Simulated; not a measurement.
# BAs (F-43m): stress along the axis against strain, fitted and tested on a withheld row

System: BAs (F-43m), 1 B and 1 As in the cell. From the study “BAs (F-43m): modes against uniaxial strain along [001]”.

Method: DFT PBE, scalar-relativistic, plane waves, PAW; PAW set soft_1. Settings shared by all rows: cutoff 420 eV. Only the zone centre was solved, so an instability at another wavevector cannot show here.

Stress is positive in compression; energies are extrapolated to zero smearing, and E0 is that at rest; the edges not held and the atoms are relaxed in each cell.

Computed values, one withheld:

```tsv
strain (%)	stress along the axis (GPa)
-4	9.53
-3	7.19
-2	?
-1	2.42
0	0.00
1	-2.43
2	-4.86
3	-7.28
4	-9.69
```

Fit the rows given and predict the stress along the axis at strain = -2 %.

**Law.** Hooke's law makes the stress proportional to the strain at first, and higher-order elasticity bends the line, so a cubic is fitted; stress is positive in compression. In symbols, σ = c0 + c1 x + c2 x² + c3 x³, x in %, with stress along the axis in GPa.

**Fit.** Least squares on 8 rows gives c0 = -2.7137e-4, c1 = -2.425, c2 = -0.0049861 and c3 = 0.0014134.

```tsv
strain (%)	computed	fit	computed − fit
-4	9.53	9.529	0.001
-3	7.19	7.192	-0.002
-1	2.42	2.418	0.002
0	0.00	0.000	0.000
1	-2.43	-2.429	-0.001
2	-4.86	-4.859	-0.001
3	-7.28	-7.282	0.002
4	-9.69	-9.690	0.000
```

The slope at zero strain gives a Young’s modulus of −100 c1 = 242 GPa along [001].

**Prediction.** At strain = -2 % the law predicts 4.818 GPa. The computed value is 4.82 GPa, within one unit of its last digit of the prediction. The row lies between fitted rows, so this is an interpolation. The miss is of the size of the rounding of the printed values.

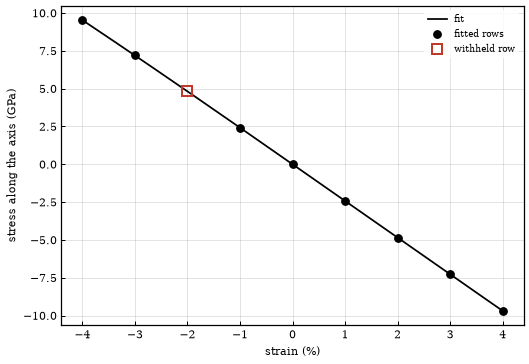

The rows, the fitted law and the withheld row.

Wall times in the study that this comes from, which may hold more runs than are used here (PBE, BAs, 2 atoms, cutoff 420 eV), all on 4 threads of Arm Neoverse V2, shared host:

| run | k-mesh | runs | wall time |
| --- | --- | --- | --- |
| cell relaxation | 10×10×10 | 1 | 2.1 s |
| cell relaxation | 12×12×12 | 9 | 2.5 to 5.8 s each |
| DFPT phonons | 12×12×12 | 9 | 19 to 69 s each |

[Logs are printed without paths, hosts, clocks, repeated set-up lines and the standing remarks that a program may print on its own settings, such as how far it seeks lower states.]

[Hosts, paths, dates, database ids (printed as entryN), source tags and the programs' standing remarks are cut or masked in the printed files.]
